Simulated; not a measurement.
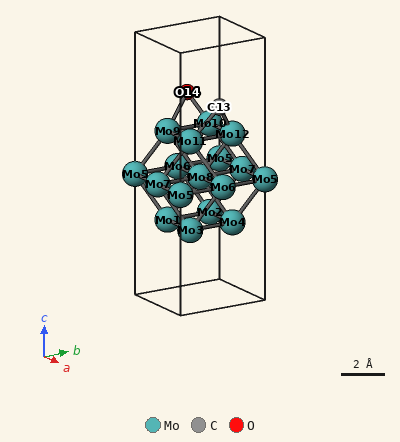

Figure 1. The structure (ball-and-stick view of the cell of the calculation, with the vacuum cut short, seen slightly off an axis; atoms are numbered from 1 in the order of the input). An atom can appear more than once, as a periodic image.

## Single-point calculation of Mo$_{12}$CO

The run: single-point calculation of Mo$_{12}$CO (slab, 14 atoms in the cell). Method and program: DFT PBE, scalar-relativistic, plane waves, PAW, PAW set soft_1, no spin polarisation.

The structure derives from an entry of the Crystallography Open Database. Figures and captions count atoms from 1; the log counts them from 0 in places.

Input file:
```yaml
crystal:
  lattice:
    - [5.4740909335, 0.0, 0.0]
    - [-1.8246969778, 5.1610224265, 0.0]
    - [0.0, 0.0, 22.3082441086]
  atoms:
    - { symbol: Mo, position: [0.25, 0.25, 0.1793059095] }
    - { symbol: Mo, position: [0.25, 0.75, 0.1793059095] }
    - { symbol: Mo, position: [0.75, 0.25, 0.1793059095] }
    - { symbol: Mo, position: [0.75, 0.75, 0.1793059095] }
    - { symbol: Mo, position: [0.0, 0.0, 0.2758700111] }
    - { symbol: Mo, position: [0.0, 0.5, 0.2758700111] }
    - { symbol: Mo, position: [0.5, 0.0, 0.2758700111] }
    - { symbol: Mo, position: [0.5, 0.5, 0.2758700111] }
    - { symbol: Mo, position: [0.25, 0.25, 0.3724293166] }
    - { symbol: Mo, position: [0.25, 0.75, 0.3724293166] }
    - { symbol: Mo, position: [0.75, 0.25, 0.3724293166] }
    - { symbol: Mo, position: [0.75, 0.75, 0.3724293166] }
    - { symbol: C, position: [0.7731725213, 0.5833333333, 0.4369794441] }
    - { symbol: O, position: [1.060160812, 0.5833333333, 0.4369794441] }
basis:
  ecutwfc: 420
kpoints:
  mp_grid: { grid: [5, 5, 1] }
hamiltonian:
  xc: pbe
  pseudopotentials: { kind: paw, paw: { folder: soft_1 } }
scf:
  occupations: { method: gaussian, width: 0.1 }
output:
  forces: true
  eigenvalues: true
efield:
  axis: 3
  dipole_correction: true
  ramp_width: 0.04
```

Hardware: 4 threads of Arm Neoverse N1, 98 GiB of memory available, shared host.

Command:
```bash
dft run input.yaml --threads 4 --pin off --max-ram 12288MiB --backend cpu --events-out ev --progress --plain --runs-dir out
```

Log:
```
Engine: dft, aarch64-unknown-linux-gnu
Pseudopotentials: kind: paw
Pseudopotential: Mo, paw, valence charge 14, recommended cutoff 420 eV (normal), [file]
Pseudopotential: C, paw, valence charge 4, recommended cutoff 420 eV (normal), [file]
Pseudopotential: O, paw, valence charge 6, recommended cutoff 420 eV (normal), [file]
Functional definition: PBE
  parameter kappa = 0.804
  parameter beta = 0.06672455060314922
  exchange = pbe_x(kappa = kappa, mu = beta*pi^2/3)
  correlation = pbe_c(beta = beta)
Crystal: 14 atoms, lattice volume = 630.250 Å³
Basis set: ecut = 420 eV, 12319 PW (Γ), exchange–correlation on 80×80×300 points (8 copies of the dense FFT grid, shifted against one another)
Bands: 107, of which v1, the nominal top of the filled ones, is band 89 counted from 1 (88 counted from 0)
Symmetry: 1 space group operations
Space group: P1 (ITA 1), of the structure as read, at distance tolerance 8.6e-5 Å
k-points: 13 of 25 (time reversal used)
Non-local potential: Mo, projectors of the file, l = 0: 3, l = 1: 2, l = 2: 2, l = 3: 1
Non-local potential: C, projectors of the file, l = 0: 2, l = 1: 2, l = 2: 1
Non-local potential: O, projectors of the file, l = 0: 2, l = 1: 2, l = 2: 1
PAW form: soft (Blöchl's): semilocal exchange-correlation on the pseudo side does not see the compensation charge
PAW one-centre angular grid: Mo, 590 points (default); XC on 64 Gauss nodes
PAW one-centre angular grid: C, 110 points (default); XC on 64 Gauss nodes
PAW one-centre angular grid: O, 110 points (default); XC on 64 Gauss nodes
Initial density: superposition of atomic densities (neutral atoms: chi_scale 0, normalization atom)
Initial wavefunctions: pseudopotential atomic-orbital guess
Functional: x = pbe(κ = 0.804, μ = 0.2195149727645171), c = pbe(β = 0.06672455060314922)
SCF iter   1: F=—  HF=-60289.189186 eV  |F-HF|=—  |Δ(HF+E_count)|=         —  Δρ=7.04e-2  dr2=6.46e1  ethr=3.10e-3  p=0.000 e·Å  D=1.40e-7 V/Å  ΔV_dip=-0.00 eV  dr2_dipole=7.16e0  V_vac-E_F(+/−)=6.20/6.20 eV  ⟨swp⟩=8.5  Hψ=6583  notcnv=0
efield: sawtooth ramp at fractional position 0.7881 (placed from the atoms, in the widest stretch of the axis that holds none; the zero of the levels goes with the place), width 0.0400; the density the first Hamiltonian is built on has a dipole p = 0.000 e·Å; the dipole correction subtracts the counter field D = 1.40e-7 V/Å, which shifts the + side's vacuum level by -0.00 eV against the − side's; the planar-averaged density in the ramp window peaks in size at 1.3e-6 e/Å³
preconditioner: auto → LDOS  [metal: Δε(μ)=0.014 eV  Ē_g=4.848 eV  σ=0.100 eV  W_gap=0.08  n_scr=106 (ndim 8)  ℏωp=13.2 eV  f_vac=0.596  D(μ)=14.26/eV (n_scr^D=86)  β→1.0]
SCF iter   2: F=—  HF=-60281.957326 eV  |F-HF|=—  |Δ(HF+E_count)|=    7.23e0  Δρ=5.04e-2  dr2=2.89e1  ethr=3.10e-3  p=-0.071 e·Å  D=-2.04e-2 V/Å  ΔV_dip=0.46 eV  dr2_dipole=3.01e0  V_vac-E_F(+/−)=5.23/4.78 eV  ⟨swp⟩=4.0  Hψ=3647  notcnv=0  defer=107
SCF iter   3: F=—  HF=-60277.700390 eV  |F-HF|=—  |Δ(HF+E_count)|=    4.26e0  Δρ=9.22e-3  dr2=9.79e-1  ethr=3.10e-3  p=-0.059 e·Å  D=-1.69e-2 V/Å  ΔV_dip=0.38 eV  dr2_dipole=5.47e-2  V_vac-E_F(+/−)=5.49/5.11 eV  ⟨swp⟩=3.2  Hψ=3563  notcnv=0  defer=92
SCF iter   4: F=—  HF=-60277.575953 eV  |F-HF|=—  |Δ(HF+E_count)|=   1.24e-1  Δρ=2.90e-3  dr2=9.01e-2  ethr=5.50e-4  p=-0.085 e·Å  D=-2.45e-2 V/Å  ΔV_dip=0.55 eV  dr2_dipole=7.09e-4  V_vac-E_F(+/−)=5.42/4.87 eV  ⟨swp⟩=2.1  Hψ=2273  notcnv=0  defer=103
SCF iter   5: F=—  HF=-60277.564480 eV  |F-HF|=—  |Δ(HF+E_count)|=   1.15e-2  Δρ=1.04e-3  dr2=1.40e-2  ethr=5.06e-5  p=-0.097 e·Å  D=-2.78e-2 V/Å  ΔV_dip=0.62 eV  dr2_dipole=7.82e-4  V_vac-E_F(+/−)=5.40/4.78 eV  ⟨swp⟩=3.0  Hψ=2713  notcnv=0  defer=103
SCF iter   6: F=—  HF=-60277.565518 eV  |F-HF|=—  |Δ(HF+E_count)|=   1.04e-3  Δρ=4.08e-4  dr2=2.18e-3  ethr=7.85e-6  p=-0.102 e·Å  D=-2.92e-2 V/Å  ΔV_dip=0.65 eV  dr2_dipole=2.32e-5  V_vac-E_F(+/−)=5.38/4.73 eV  ⟨swp⟩=2.0  Hψ=1813  notcnv=0  defer=103
SCF iter   7: F=—  HF=-60277.565908 eV  |F-HF|=—  |Δ(HF+E_count)|=   3.90e-4  Δρ=1.26e-4  dr2=2.41e-4  ethr=1.23e-6  p=-0.107 e·Å  D=-3.07e-2 V/Å  ΔV_dip=0.68 eV  dr2_dipole=1.32e-5  V_vac-E_F(+/−)=5.37/4.69 eV  ⟨swp⟩=2.0  Hψ=1765  notcnv=0  defer=103
SCF iter   8: F=—  HF=-60277.565968 eV  |F-HF|=—  |Δ(HF+E_count)|=   6.06e-5  Δρ=6.14e-5  dr2=5.85e-5  ethr=1.35e-7  p=-0.110 e·Å  D=-3.15e-2 V/Å  ΔV_dip=0.70 eV  dr2_dipole=5.38e-6  V_vac-E_F(+/−)=5.37/4.67 eV  ⟨swp⟩=3.0  Hψ=2785  notcnv=0  defer=103
SCF iter   9: F=—  HF=-60277.566189 eV  |F-HF|=—  |Δ(HF+E_count)|=   2.21e-4  Δρ=1.93e-5  dr2=5.41e-6  ethr=3.29e-8  p=-0.111 e·Å  D=-3.19e-2 V/Å  ΔV_dip=0.71 eV  dr2_dipole=2.43e-7  V_vac-E_F(+/−)=5.37/4.66 eV  ⟨swp⟩=2.0  Hψ=1878  notcnv=0  defer=103
SCF iter  10: F=—  HF=-60277.566191 eV  |F-HF|=—  |Δ(HF+E_count)|=   1.92e-6  Δρ=7.63e-6  dr2=4.77e-7  ethr=3.04e-9  p=-0.112 e·Å  D=-3.20e-2 V/Å  ΔV_dip=0.71 eV  dr2_dipole=1.74e-8  V_vac-E_F(+/−)=5.37/4.66 eV  ⟨swp⟩=2.6  Hψ=2444  notcnv=0  defer=103
SCF iter  11: F=—  HF=-60277.566192 eV  |F-HF|=—  |Δ(HF+E_count)|=   6.01e-7  Δρ=3.56e-6  dr2=1.05e-7  ethr=5.62e-11  p=-0.112 e·Å  D=-3.21e-2 V/Å  ΔV_dip=0.72 eV  dr2_dipole=3.51e-11  V_vac-E_F(+/−)=5.37/4.65 eV  ⟨swp⟩=17.5  Hψ=7931  notcnv=0
SCF iter  12: F=-60277.566192 eV  HF=-60277.566192 eV  |F-HF|=3.27e-8  |Δ(HF+E_count)|=   1.82e-7  Δρ=1.43e-6  dr2=2.03e-8  ethr=5.62e-11  p=-0.112 e·Å  D=-3.21e-2 V/Å  ΔV_dip=0.72 eV  dr2_dipole=3.30e-11  V_vac-E_F(+/−)=5.37/4.65 eV  ⟨swp⟩=5.0  Hψ=4488  notcnv=0
SCF 1 converged in 12 iterations: F = -60277.566192 eV  dr2 = 2.03e-8
  greatest PAW one-centre occupation: 0.999 electrons in one spin orbital (limit 2), on the Mo atom at site 9 (counted from 0), in its partial waves of l = 0
```

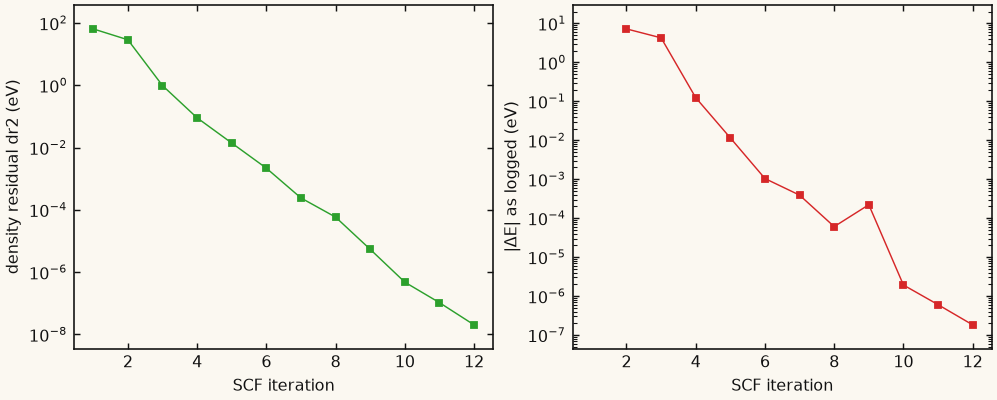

Figure 2. Convergence of the self-consistent field: density residual dr2 and size of the energy change against the SCF iteration. The residual falls at every step.

```
SCF converged after 12 iterations
Free energy (F): -60277.566192 eV
Harris-Foulkes:  -60277.566192 eV  (|F-HF|=3.27e-8)
Internal energy: -60277.495065 eV  (E = F + TS)
E sigma→0 (E₀):  -60277.530628 eV
Entropy (-TS):   -0.071127 eV (-5.081 meV/atom)
Fermi energy:    3.138400 eV
Dipole field:    D = -0.032085 V/Å  (p = -0.111750 e·Å, saw-weighted, corrected)
Work function:   Φ+ = 5.3705 eV   Φ− = 4.6548 eV
Levels:          The Fermi level and band energies are counted from a zero that moves with the ramp; work functions are not
--- Per-component energies (eV) ---
  E_band       = -3715.599965
  E_kinetic    = 5314.776316
  E_local      = -194227.387520  (includes V_loc(G=0)·N_el)
  E_nonlocal   = 1867.392144
  E_hartree    = 94038.560564
  E_xc         = -2223.680866
  E_vxc        = -2772.502260  (∫ρ·V_xc dr)
  E_paw        = -38807.005201  (= ΣΔE_a)
  E_vpaw       = -1972.045789  (= ΣTr[D̂ρ^β])
  E_aug_tail   = 0.001361  (compensation charges beyond the density's cutoff)
  E_efield     = 0.001793  (sawtooth field / dipole correction)
  E_vefield    = -2.955123  (∫n·V_field dr)
  E_ewald      = 73759.846345
  E_smearing   = -0.071127  (= −TS)
  E_closure    = 0.000000  (closes the sum)
  Σ components = -60277.566192   (vs F -60277.566192, Δ=0.00e0)
--- Forces (eV/Å), atoms counted from 1 ---
  atom   1  Mo    -0.08730059     0.01414985     0.04070491
  atom   2  Mo    -0.01564181     0.07242461     0.08573034
  atom   3  Mo    -0.11228907    -0.20051065     0.21010816
  atom   4  Mo    -0.04794432    -0.03927923    -0.11230854
  atom   5  Mo     0.48548403     0.37643049    -0.50940321
  atom   6  Mo    -0.00889175    -0.00167590    -0.48749489
  atom   7  Mo     0.36007120     0.50671503    -1.06050221
  atom   8  Mo    -0.16251863    -0.29062205    -0.44793602
  atom   9  Mo     0.24117947    -0.50004455    -0.01996943
  atom  10  Mo     1.77647563     1.95488797    -1.19796963
  atom  11  Mo    -0.75997937     0.39891340     0.96349473
  atom  12  Mo    -3.23680972     3.66798690    -4.56056185
  atom  13  C      2.61114343    -4.05835737     4.18138564
  atom  14  O     -1.04295746    -1.90102310     2.91465544
  max |Σ_I F_I| component: 6.66e-5 eV/Å
--- Band table (eV; the first three rows and the last of 13) ---
  k-point 0: bands = ["-58.2350", "-58.0753", "-57.9381", "-57.9280", "-57.8944", "-57.8692", "-57.8034", "-57.7883", "-57.7092", "-57.6991", "-57.5979", "-57.3918", "-33.0167", "-32.7972", "-32.7681", "-32.7590", "-32.6722", "-32.6341", "-32.5154", "-32.4626", "-32.3775", "-32.3719", "-32.3199", "-32.2922", "-32.1959", "-32.0770", "-32.0002", "-31.9103", "-31.8666", "-31.8539", "-31.8525", "-31.8410", "-31.8023", "-31.7916", "-31.7679", "-31.5760", "-31.5454", "-31.5255", "-31.4951", "-31.4785", "-31.4740", "-31.4467", "-31.3553", "-31.3133", "-31.2986", "-31.2700", "-31.2193", "-31.2151", "-17.5536", "-7.3370", "-3.8579", "-3.4364", "-3.2593", "-2.9061", "-2.0206", "-1.8726", "-1.7596", "-1.6975", "-1.6865", "-1.5626", "-1.3817", "-1.3387", "-1.1758", "-0.8229", "-0.5110", "-0.4238", "-0.1391", "-0.0341", "0.1020", "0.1321", "0.2332", "0.3234", "0.4023", "0.7428", "1.0062", "1.0729", "1.5196", "1.6100", "1.8692", "2.0957", "2.1688", "2.3090", "2.5499", "2.5870", "3.0641", "3.4234", "3.6282", "3.8059", "4.1058", "4.2203", "4.3626", "4.4434", "4.4623", "4.5126", "4.5453", "4.6239", "4.7125", "4.7977", "4.8064", "4.8244", "4.9050", "4.9234", "5.0582", "5.0810", "5.3052", "5.3534", "5.5144"]
  k-point 1: bands = ["-58.2288", "-58.0661", "-57.9525", "-57.9189", "-57.8998", "-57.8694", "-57.7996", "-57.7870", "-57.7143", "-57.6930", "-57.6077", "-57.3940", "-32.9875", "-32.7519", "-32.7171", "-32.6898", "-32.6412", "-32.5867", "-32.4964", "-32.4388", "-32.3697", "-32.3447", "-32.2957", "-32.2487", "-32.1977", "-32.0974", "-32.0360", "-31.9690", "-31.9049", "-31.8957", "-31.8421", "-31.8187", "-31.7741", "-31.7589", "-31.7150", "-31.6468", "-31.5791", "-31.5502", "-31.5323", "-31.5117", "-31.4813", "-31.4662", "-31.3816", "-31.3689", "-31.3149", "-31.2872", "-31.2631", "-31.2552", "-17.5506", "-7.3111", "-3.7150", "-3.4048", "-3.1629", "-2.7107", "-1.7597", "-1.6220", "-1.5584", "-1.5243", "-1.4399", "-1.3684", "-1.2342", "-1.1897", "-0.9803", "-0.5868", "-0.4559", "-0.2525", "-0.0336", "0.1132", "0.2088", "0.2503", "0.3088", "0.3520", "0.4338", "0.7717", "1.0248", "1.0584", "1.3125", "1.5493", "1.6677", "1.7787", "1.9515", "2.2117", "2.3309", "2.6674", "2.7300", "3.0710", "3.2247", "3.4038", "3.6492", "3.7591", "3.9322", "4.0245", "4.1380", "4.2707", "4.3757", "4.4401", "4.5221", "4.6616", "4.7249", "4.7817", "4.8608", "4.8922", "4.9567", "5.0468", "5.1564", "5.2287", "5.4247"]
  k-point 2: bands = ["-58.2184", "-58.0440", "-57.9801", "-57.9112", "-57.9038", "-57.8700", "-57.8030", "-57.7677", "-57.7363", "-57.6689", "-57.6325", "-57.3975", "-32.9383", "-32.6674", "-32.6182", "-32.5809", "-32.5517", "-32.5029", "-32.4905", "-32.3962", "-32.3665", "-32.3156", "-32.2588", "-32.1684", "-32.1471", "-32.0957", "-32.0454", "-32.0179", "-31.9811", "-31.9054", "-31.8703", "-31.8212", "-31.8074", "-31.7496", "-31.6970", "-31.6815", "-31.6560", "-31.6137", "-31.5889", "-31.5523", "-31.5309", "-31.5156", "-31.4924", "-31.4559", "-31.3699", "-31.3006", "-31.2826", "-31.2751", "-17.5457", "-7.2701", "-3.5083", "-3.3554", "-3.0212", "-2.1297", "-1.5820", "-1.2177", "-1.0907", "-1.0073", "-0.9648", "-0.9098", "-0.8389", "-0.7696", "-0.5890", "-0.5398", "-0.1512", "0.0909", "0.1235", "0.1717", "0.2696", "0.3357", "0.3961", "0.4863", "0.6099", "0.8125", "0.9225", "1.1035", "1.2265", "1.3183", "1.3598", "1.4645", "1.8560", "1.9274", "1.9959", "2.2564", "2.2826", "2.3578", "2.5905", "2.9587", "3.1177", "3.1822", "3.3840", "3.5418", "3.6641", "3.8036", "3.9021", "4.0506", "4.1962", "4.2825", "4.3331", "4.4471", "4.5507", "4.6640", "4.7499", "4.8022", "4.8276", "4.8942", "5.0657"]
  k-point 12: bands = ["-58.2211", "-58.0321", "-57.9635", "-57.9156", "-57.8941", "-57.8796", "-57.8244", "-57.7585", "-57.7270", "-57.6796", "-57.6414", "-57.3975", "-32.9317", "-32.6487", "-32.6007", "-32.5456", "-32.5363", "-32.4886", "-32.4286", "-32.3940", "-32.3117", "-32.2653", "-32.1852", "-32.1616", "-32.1080", "-32.0595", "-32.0317", "-31.9843", "-31.9543", "-31.9264", "-31.8757", "-31.8573", "-31.8031", "-31.7933", "-31.7319", "-31.7016", "-31.6907", "-31.6420", "-31.6092", "-31.5964", "-31.5478", "-31.5271", "-31.5060", "-31.4852", "-31.4274", "-31.3735", "-31.3485", "-31.2746", "-17.5422", "-7.3761", "-3.4872", "-3.2536", "-2.8189", "-2.1305", "-1.3515", "-1.2806", "-1.0982", "-1.0395", "-0.9149", "-0.8809", "-0.8179", "-0.7740", "-0.6092", "-0.4827", "-0.0578", "0.0829", "0.1259", "0.2764", "0.3819", "0.4334", "0.5500", "0.6329", "0.7405", "0.9537", "1.0741", "1.2069", "1.4019", "1.4927", "1.6245", "1.6727", "1.8519", "2.0875", "2.1993", "2.4539", "2.5169", "2.6578", "2.7705", "2.8473", "2.9179", "3.1257", "3.1723", "3.3109", "3.3920", "3.5332", "3.6128", "3.7325", "3.8747", "3.9790", "4.1905", "4.3114", "4.3447", "4.5819", "4.6819", "4.8345", "4.9900", "5.0605", "5.1583"]
```

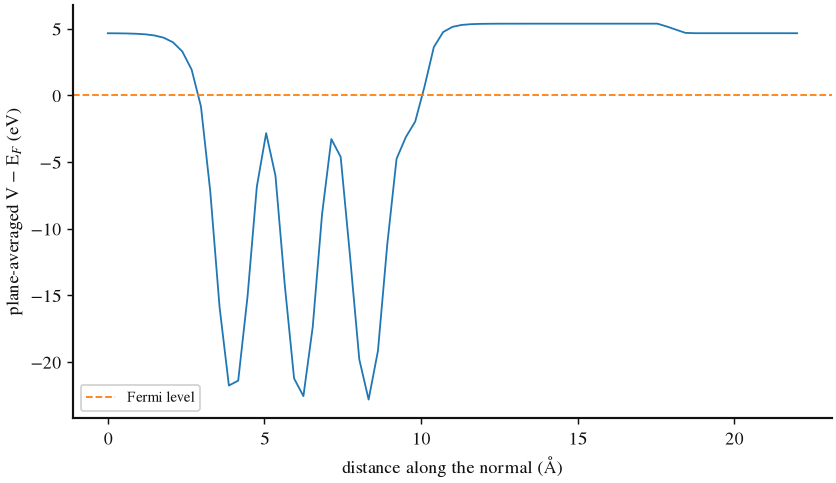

Figure 3. Plane average of the electrostatic potential energy of an electron across the cell, from the Fermi level. The vacuum level lies 5.37 eV above the Fermi level on the upper side and 4.65 eV on the lower.

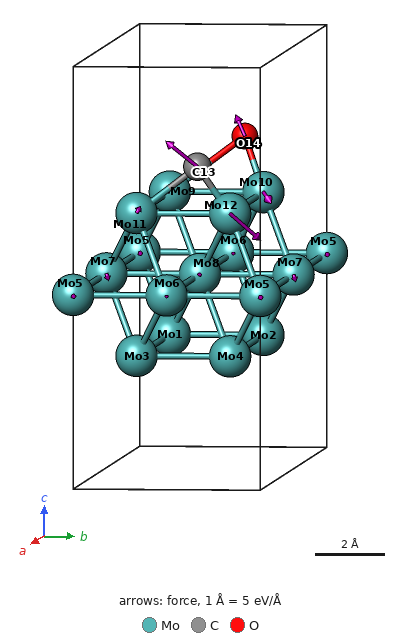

Figure 4. Forces on the atoms as pink arrows (ball-and-stick view of the cell of the calculation, with the vacuum cut short, seen slightly off an axis; atoms are numbered from 1 in the order of the input); the smallest are left out. The largest act on Mo12 (6.69 eV/Å); C13 (6.39 eV/Å); O14 (3.63 eV/Å); Mo10 (2.90 eV/Å). The geometry is not a stationary point of this energy.

Key numbers:

```json
{"quantity": "outcome", "value": "converged"}
{"quantity": "electrons treated", "value": "178"}
{"quantity": "free energy", "value": "−60277.5662 eV"}
{"quantity": "work function, top face", "value": "5.37 eV"}
{"quantity": "work function, bottom face", "value": "4.65 eV"}
{"quantity": "Fermi energy", "value": "3.138 eV"}
{"quantity": "gap on the k-point mesh", "value": "none (metallic)"}
{"quantity": "work function (upper face)", "value": "5.37 eV"}
{"quantity": "largest force (length of the vector)", "value": "6.688 eV/Å"}
{"quantity": "wall time", "value": "54 s (CPU time 3.5 min)"}
{"quantity": "peak memory", "value": "1.8 GiB"}
```
